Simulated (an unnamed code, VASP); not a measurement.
**CrAgSe2 in two plane-wave programs**

One calculation is typed for both programs; each brings its own data sets and cutoff. How far apart do they land? The cell comes out of the VASP series on this material, whose earlier steps may have relaxed, scaled or displaced it; both programs get it as it stands.

Calculated with the unnamed code; plane waves, with VASP 6.6.1 beside it; relaxation of cell and atoms at PBEsol, DFT+U.

**1. Starting point**

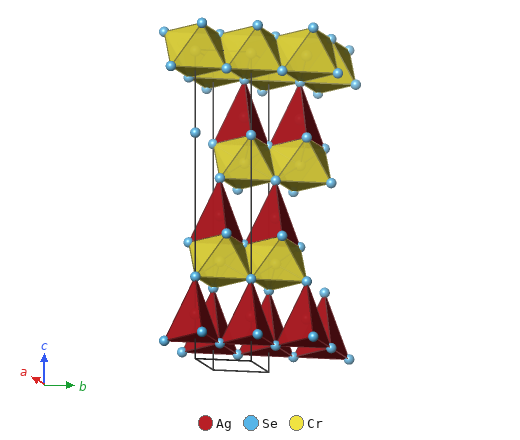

The cell as given, from a free direction (silver red, selenium blue, chromium yellow). 1×2×1 cells are drawn. This picture shows the conventional cell, with its axes. Bonds to atoms that aren't drawn are left out. Some periodic images of atoms are drawn too.

Coordinates:

```
Ag Se Cr
1.0
     1.86862    1.07885    6.92794
    -1.86862    1.07885    6.92794
     0.00000   -2.15770    6.92794
Ag Se Cr
1 2 1
Cartesian
  0.0000 0.0000 17.7776
  0.0000 0.0000 5.5850
  0.0000 0.0000 15.2692
  0.0000 0.0000 0.0885
```

**2. VASP: relaxation of cell and atoms, PBEsol, DFT+U**

The relaxed volume is the usual yardstick between codes: its relative difference is about their pressure difference at one cell divided by the bulk modulus.

Lines of VASP's logs that name or quote its potential files are left out.

INCAR reads:

```
SYSTEM = CrAgSe2
PREC = Accurate
ENCUT = 450
EDIFF = 1E-07
NELM = 100
ISMEAR = 0
SIGMA = 0.03
LREAL = .FALSE.
ALGO = Normal
GGA = PS
NBANDS = 27
ISPIN = 2
MAGMOM = 0 0 0 3
LDAU = .TRUE.
LDAUTYPE = 2
LDAUL = 2 -1 2
LDAUU = 5 0 3.7
LDAUJ = 0 0 0
LDAUPRINT = 1
LASPH = .TRUE.
LMAXMIX = 4
LORBIT = 11
LWAVE = .FALSE.
LCHARG = .FALSE.
KPAR = 8
IBRION = 2
NSW = 50
ISIF = 3
EDIFFG = -0.002
```

POSCAR reads:

```
CrAgSe2
1.0
    1.8686233031      1.0788501671      6.9279375746
   -1.8686233031      1.0788501671      6.9279375746
    0.0000000000     -2.1577003342      6.9279375746
Ag Se Cr
1 2 1
Direct
    0.8553566277      0.8553566277      0.8553566277
    0.2687195673      0.2687195673      0.2687195673
    0.7346673819      0.7346673819      0.7346673819
    0.0042564230      0.0042564230      0.0042564230
```

KPOINTS reads:

```
Automatic mesh
0
Gamma
10 10 10
0 0 0
```

Potentials, in the order of the species: Ag, Se and Cr_pv (PBE family, release 64).

Launch:

```
$ mpirun -np 8 vasp_std
```

Numbers of over 12 decimals in the logs are rounded to 6 here.

The log of the run:

```text
[banner, memory and clock lines left out]
running    8 mpi-ranks, on    1 nodes
 distrk:  each k-point on    1 cores,    8 groups
 distr:  one band on    1 cores,    1 groups

 POSCAR found type information on POSCAR AgSeCr
 POSCAR found :  3 types and       4 ions
|                                                                             |
|           W    W    AA    RRRRR   N    N  II  N    N   GGGG   !!!           |
|           W    W   A  A   R    R  NN   N  II  NN   N  G    G  !!!           |
|           W    W  A    A  R    R  N N  N  II  N N  N  G       !!!           |
|           W WW W  AAAAAA  RRRRR   N  N N  II  N  N N  G  GGG   !            |
|           WW  WW  A    A  R   R   N   NN  II  N   NN  G    G                |
|           W    W  A    A  R    R  N    N  II  N    N   GGGG   !!!           |
|                                                                             |
|     For optimal performance we recommend to set                             |
|       NCORE = 2 up to number-of-cores-per-socket                            |
|     NCORE specifies how many cores store one orbital (NPAR=cpu/NCORE).      |
|     This setting can greatly improve the performance of VASP for DFT.       |
|     The default, NCORE=1 might be grossly inefficient on modern             |
|     multi-core architectures or massively parallel machines. Do your        |
|     Unfortunately you need to use the default for GW and RPA                |
|     calculations (for HF NCORE is supported but not extensively tested      |
|     yet).                                                                   |
|                                                                             |

|                                                                             |
|               ----> ADVICE to this user running VASP <----                  |
|                                                                             |
|     You enforced a specific xc type in the INCAR file but a different       |
|     [... a line on the potential file left out ...]
|     I HOPE YOU KNOW WHAT YOU ARE DOING!                                     |
|                                                                             |

 LDA part: xc-table for (Slater+PW92), standard interpolation
 POSCAR, INCAR and KPOINTS ok, starting setup
 FFT: planning ... GRIDC
 FFT: planning ... GRID_SOFT
 FFT: planning ... GRID
 WAVECAR not read
 entering main loop
       N       E                     dE             d eps       ncg     rms          rms(c)
DAV:   1     0.242667509787E+03    0.24267E+03   -0.15688E+04 13168   0.110E+03
DAV:   2    -0.569957335509E+01   -0.24837E+03   -0.23763E+03 13108   0.292E+02
DAV:   3    -0.189652328061E+02   -0.13266E+02   -0.13072E+02 15386   0.705E+01
DAV:   4    -0.191633361007E+02   -0.19810E+00   -0.19776E+00 14751   0.853E+00
DAV:   5    -0.191679800619E+02   -0.46440E-02   -0.46428E-02 16709   0.130E+00    0.136E+01
DAV:   6    -0.196779944037E+02   -0.51001E+00   -0.19459E+01 14089   0.364E+01    0.146E+01
DAV:   7    -0.187115350322E+02    0.96646E+00   -0.56364E+00 14584   0.327E+01    0.578E+00
DAV:   8    -0.187686795835E+02   -0.57145E-01   -0.43298E-01 14044   0.367E+00    0.288E+00
DAV:   9    -0.187821864079E+02   -0.13507E-01   -0.74524E-02 15275   0.233E+00    0.627E-01
DAV:  10    -0.187843894617E+02   -0.22031E-02   -0.14651E-02 15865   0.836E-01    0.213E-01
DAV:  11    -0.187847274629E+02   -0.33800E-03   -0.71877E-04 15257   0.175E-01    0.114E-01
DAV:  12    -0.187848020290E+02   -0.74566E-04   -0.23177E-04 15941   0.121E-01    0.609E-02
DAV:  13    -0.187848236750E+02   -0.21646E-04   -0.93824E-05 15346   0.915E-02    0.290E-02
DAV:  14    -0.187848355539E+02   -0.11879E-04   -0.19400E-05 14077   0.284E-02    0.125E-02
DAV:  15    -0.187848367130E+02   -0.11590E-05   -0.22897E-06 15935   0.120E-02    0.421E-03
DAV:  16    -0.187848369001E+02   -0.18714E-06   -0.52468E-07 13906   0.450E-03    0.214E-03
DAV:  17    -0.187848369989E+02   -0.98735E-07   -0.13940E-07 10400   0.351E-03
   1 F= -.18784837E+02 E0= -.18784837E+02  d E =-.187848E+02  mag=     3.0000
[... from here on, the cycles between the ionic steps are left out ...]
   6 F= -.18784851E+02 E0= -.18784851E+02  d E =-.141014E-04  mag=     3.0000
   7 F= -.18784851E+02 E0= -.18784851E+02  d E =-.142478E-04  mag=     3.0000
   8 F= -.18784851E+02 E0= -.18784851E+02  d E =-.141458E-04  mag=     3.0000
   9 F= -.18784854E+02 E0= -.18784854E+02  d E =-.281597E-05  mag=     3.0000
  10 F= -.18784853E+02 E0= -.18784853E+02  d E =-.226961E-05  mag=     3.0000
  11 F= -.18784854E+02 E0= -.18784854E+02  d E =-.272003E-05  mag=     3.0000
  12 F= -.18784854E+02 E0= -.18784854E+02  d E =-.293982E-05  mag=     3.0000
  13 F= -.18784854E+02 E0= -.18784854E+02  d E =-.294861E-05  mag=     3.0000
  14 F= -.18784854E+02 E0= -.18784854E+02  d E =-.290169E-05  mag=     3.0000
  15 F= -.18784854E+02 E0= -.18784854E+02  d E =-.285072E-05  mag=     3.0000
  16 F= -.18784855E+02 E0= -.18784854E+02  d E =-.508292E-06  mag=     3.0000
  17 F= -.18784855E+02 E0= -.18784855E+02  d E =-.712652E-06  mag=     3.0000
  18 F= -.18784855E+02 E0= -.18784855E+02  d E =-.694752E-06  mag=     3.0000
  19 F= -.18784855E+02 E0= -.18784855E+02  d E =-.688970E-06  mag=     3.0000
 curvature:  -0.02 expect dE=-0.751E-08 dE for cont linesearch -0.391E-08
 ZBRENT: bisectioning
 opt :   0.7555  next Energy=   -18.784855 (dE=-0.721E-06)
 bond charge predicted
       N       E                     dE             d eps       ncg     rms          rms(c)
DAV:   1    -0.187848546894E+02    0.11226E-07   -0.77145E-07 11649   0.101E-02    0.879E-04
DAV:   2    -0.187848546820E+02    0.73760E-08   -0.75474E-08  7588   0.285E-03
  20 F= -.18784855E+02 E0= -.18784855E+02  d E =-.686605E-06  mag=     3.0000
 curvature:  -0.16 expect dE=-0.158E-06 dE for cont linesearch -0.876E-08
 trial: gam= 0.00000 g(F)=  0.190E-06 g(S)=  0.774E-06 ort =-0.366E-06 (trialstep = 0.109E+01)
 search vector abs. value=  0.963E-06
 reached required accuracy - stopping structural energy minimisation
```

From OUTCAR (step 2):

```text
ion  position               nearest neighbor table
   1  0.855  0.855  0.855-   3 2.51   2 2.72   2 2.72   2 2.72   4 3.09
   2  0.269  0.269  0.269-   4 2.59   4 2.59   4 2.59   1 2.72   1 2.72   1 2.72
   3  0.735  0.735  0.735-   1 2.51   4 2.53   4 2.53   4 2.53
   4  0.004  0.004  0.004-   3 2.53   3 2.53   3 2.53   2 2.59   2 2.59   2 2.59   1 3.09

  LATTYP: Found a trigonal (rhomboedric) cell.
 ALAT       =     7.2561690836
 COS(alpha) =     0.8673648208

 Subroutine GETGRP returns: Found  6 space group operations
 (whereof  6 operations were pure point group operations)

The static configuration has the point symmetry C_3v.

 Found    116 irreducible k-points:

   k-points           NKPTS =    116   k-points in BZ     NKDIM =    116   number of bands    NBANDS=     27

   dimension x,y,z NGX =    50 NGY =   50 NGZ =   50
   dimension x,y,z NGXF=   100 NGYF=  100 NGZF=  100

   ENCUT  =  450.0 eV  33.07 Ry    5.75 a.u.  12.55 12.55 12.55*2*pi/ulx,y,z

   NELECT =      35.0000    total number of electrons

 k-points in reciprocal lattice and weights: Automatic mesh
   0.00000000  0.00000000  0.00000000       0.001
   0.10000000  0.00000000 -0.00000000       0.006
   0.20000000  0.00000000 -0.00000000       0.006
   0.30000000 -0.00000000 -0.00000000       0.006
   0.40000000 -0.00000000 -0.00000000       0.006
   0.50000000  0.00000000 -0.00000000       0.003
   0.10000000  0.10000000 -0.00000000       0.006
   0.20000000  0.10000000 -0.00000000       0.012
   0.30000000  0.10000000 -0.00000000       0.012
[...]
-0.30000000  0.20000000  0.20000000       0.006
[...]
0.0757  0.0000  0.0000  0.0659 -0.0000
  0.0000  0.1193  0.0000  0.0000  0.0659
  0.0000  0.0000  0.0272 -0.0000  0.0000
  0.0659  0.0000 -0.0000  0.1193 -0.0000
 -0.0000  0.0659  0.0000 -0.0000  0.0757

 occupancies and eigenvectors

  o =  0.0272  v =  0.0000  0.0000  0.0000  0.0000  0.0000  0.0000  0.0000  1.0000  0.0000 -0.0000      0.0000  0.0000  0.0000  0.0000  0.0000  0.0000  0.0000  0.0000  0.0000  0.0000
  o =  0.0281  v =  0.0000  0.0000  0.0000  0.0000  0.0000 -0.8106  0.0000  0.0000  0.5856 -0.0000      0.0000  0.0000  0.0000  0.0000  0.0000  0.0000  0.0000  0.0000  0.0000  0.0000
  o =  0.0281  v =  0.0000  0.0000  0.0000  0.0000  0.0000  0.0000  0.5856 -0.0000  0.0000 -0.8106      0.0000  0.0000  0.0000  0.0000  0.0000  0.0000  0.0000  0.0000  0.0000  0.0000
  o =  0.1669  v =  0.0000  0.0000  0.0000  0.0000  0.0000 -0.5856  0.0000 -0.0000 -0.8106  0.0000      0.0000  0.0000  0.0000  0.0000  0.0000  0.0000  0.0000  0.0000  0.0000  0.0000
  o =  0.1669  v =  0.0000  0.0000  0.0000  0.0000  0.0000  0.0000 -0.8106 -0.0000  0.0000 -0.5856      0.0000  0.0000  0.0000  0.0000  0.0000  0.0000  0.0000  0.0000  0.0000  0.0000
  o =  0.4554  v =  0.5615  0.0000  0.0000  0.8275 -0.0000  0.0000  0.0000  0.0000  0.0000  0.0000      0.0000  0.0000  0.0000  0.0000  0.0000  0.0000  0.0000  0.0000  0.0000  0.0000
  o =  0.4554  v =  0.0000  0.8275 -0.0000  0.0000  0.5615  0.0000  0.0000  0.0000  0.0000  0.0000      0.0000  0.0000  0.0000  0.0000  0.0000  0.0000  0.0000  0.0000  0.0000  0.0000
  o =  0.9107  v = -0.8275  0.0000  0.0000  0.5615 -0.0000  0.0000  0.0000  0.0000  0.0000  0.0000      0.0000  0.0000  0.0000  0.0000  0.0000  0.0000  0.0000  0.0000  0.0000  0.0000
  o =  0.9107  v =  0.0000  0.5615  0.0000  0.0000 -0.8275  0.0000  0.0000  0.0000  0.0000  0.0000      0.0000  0.0000  0.0000  0.0000  0.0000  0.0000  0.0000  0.0000  0.0000  0.0000
  o =  0.9112  v =  0.0000  0.0000 -1.0000  0.0000 -0.0000  0.0000  0.0000  0.0000  0.0000  0.0000      0.0000  0.0000  0.0000  0.0000  0.0000  0.0000  0.0000  0.0000  0.0000  0.0000

 average (electrostatic) potential at core
       1 -72.7717       2 -53.1964       3 -52.9919       4 -71.4709

 E-fermi :   4.9248

 spin component 1
 k-point     1 :       0.0000    0.0000    0.0000
  band No.  band energies     occupation
    ...
     15       2.2914      1.00000
     16       2.2914      1.00000
     17       4.0508      1.00000
     18       4.8441      0.99993
     19       4.8441      0.99993
     20       6.5346      0.00000
     21       6.7275      0.00000
     22       6.7275      0.00000
     23       9.5604      0.00000
     24      10.2470      0.00000
    ...

 k-point     2 :       0.1000    0.0000   -0.0000
  band No.  band energies     occupation
    ...
     15       2.2141      1.00000
     16       2.2180      1.00000
     17       4.0504      1.00000
     18       4.3501      1.00000
     19       4.7511      1.00000
     20       6.1405      0.00000
     21       6.6443      0.00000
     22       7.2052      0.00000
     23      10.1333      0.00000
     24      10.2471      0.00000
    ...

 k-point     3 :       0.2000    0.0000   -0.0000
  band No.  band energies     occupation
    ...
     15       2.0249      1.00000
     16       2.1648      1.00000
     17       3.2483      1.00000
     18       4.4200      1.00000
     19       4.4559      1.00000
     20       5.4217      0.00000
     21       6.4971      0.00000
     22       8.0989      0.00000
     23      10.2445      0.00000
     24      10.3588      0.00000
    ...

 k-point     4 :       0.3000   -0.0000   -0.0000
  band No.  band energies     occupation
    ...
     15       1.8329      1.00000
     16       2.1105      1.00000
     17       2.7775      1.00000
     18       3.8335      1.00000
     19       3.9986      1.00000
     20       5.4538      0.00000
     21       6.3905      0.00000
     22       8.8192      0.00000
     23       9.9687      0.00000
     24      10.2476      0.00000
    ...

 k-point     5 :       0.4000   -0.0000   -0.0000
  band No.  band energies     occupation
    ...
     15       2.0835      1.00000
     16       2.1388      1.00000
     17       2.4584      1.00000
     18       3.1948      1.00000
     19       3.5066      1.00000
     20       5.5783      0.00000
     21       6.3285      0.00000
     22       9.1152      0.00000
     23       9.7294      0.00000
     24       9.9557      0.00000
    ...

 k-point     6 :       0.5000    0.0000   -0.0000
  band No.  band energies     occupation
    ...
     15       2.3081      1.00000
     16       2.3247      1.00000
     17       2.4538      1.00000
     18       2.6776      1.00000
     19       3.2325      1.00000
     20       5.6129      0.00000
     21       6.3069      0.00000
     22       9.0075      0.00000
     23       9.7332      0.00000
     24       9.8507      0.00000
    ...

  Total        0.0038373      0.0038373      0.0058897      0.0000000      0.0000000      0.0000000
  in kB        0.0733408      0.0733408      0.1125671      0.0000000      0.0000000      0.0000000
  external PRESSURE =       0.0864162 kB  Pullay stress =       0.0000000 kB

  energy-cutoff  :      450.00
  volume of cell :       83.83
      direct lattice vectors                 reciprocal lattice vectors
     1.869440863  1.079322185  6.924290094     0.267459651  0.154417901  0.048139712
    -1.869440863  1.079322185  6.924290094    -0.267459651  0.154417901  0.048139712
     0.000000000 -2.158644371  6.924290094     0.000000000 -0.308835803  0.048139712

 POSITION                                       TOTAL-FORCE (eV/Angst)
 -----------------------------------------------------------------------------------
      0.00000      0.00000     17.76875         0.000000     -0.000000      0.001663
      0.00000      0.00000      5.58173        -0.000000      0.000000     -0.000778
      0.00000      0.00000     15.26038        -0.000000      0.000000     -0.000151
      0.00000      0.00000      0.08900        -0.000000      0.000000     -0.000733
 -----------------------------------------------------------------------------------
    total drift:                                0.000000      0.000000      0.000015

  FREE ENERGIE OF THE ION-ELECTRON SYSTEM (eV)
  ---------------------------------------------------
  free  energy   TOTEN  =       -18.7848546820 eV

  energy  without entropy=      -18.7848546569  energy(sigma->0) =      -18.78485467

 reached required accuracy - stopping structural energy minimisation

 total charge
# of ion       s       p       d       tot
------------------------------------------
    1        0.315   0.233   9.479  10.028
    2        1.447   2.391   0.037   3.875
    3        1.444   2.399   0.036   3.879
    4        0.268   6.249   4.037  10.554
--------------------------------------------------
tot          3.475  11.271  13.590  28.336

 magnetization (x)
# of ion       s       p       d       tot
------------------------------------------
    1       -0.002  -0.007  -0.017  -0.026
    2       -0.005  -0.136   0.006  -0.136
    3       -0.009  -0.186   0.009  -0.187
    4        0.038   0.038   3.216   3.292
--------------------------------------------------
tot          0.021  -0.292   3.214   2.944

[... 6 further parts left out ...]
```

[end of part 1 of 2]

[Lines on the potential files, build, host, timing and source positions are cut from VASP's logs without a mark.]

[Logs are printed without paths, hosts, clocks, repeated set-up lines and the standing remarks that a program may print on its own settings, such as how far it seeks lower states.]

[Hosts, paths, dates, database ids (printed as entryN), source tags and the programs' standing remarks are cut or masked in the printed files.]
